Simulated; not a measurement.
# N interstitial in La₂O₃: how the atoms around it move

An N interstitial in La₂O₃, a crystal with space group P3̄m1: charge state −1, in a supercell of 91 atoms whose total spin moment was set to 2 μB. The atoms were relaxed with PBEsol.

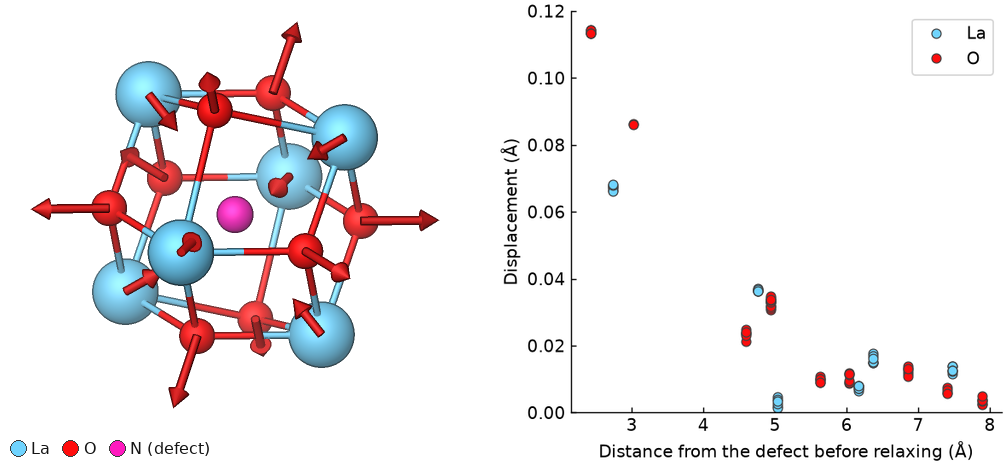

Left: the surroundings of the defect before relaxing, with arrows 13 times as long as the displacements. Right: how far each other atom moves.

The nearest neighbours of the N atom are six O. Their distance from it grows from 2.42 to 2.54 Å on average. The largest displacement of another atom is 0.11 Å; beyond 5.9 Å, half the shortest distance between a defect and its periodic image, no atom moves by more than 0.02 Å.

Measured cost: 7.8 min on 4 threads of Arm Neoverse V2, shared host (relaxation of atoms, PBEsol, spin-polarised, La36NO54, 91 atoms, charge -1, k-mesh 1×1×1, cutoff 420 eV).
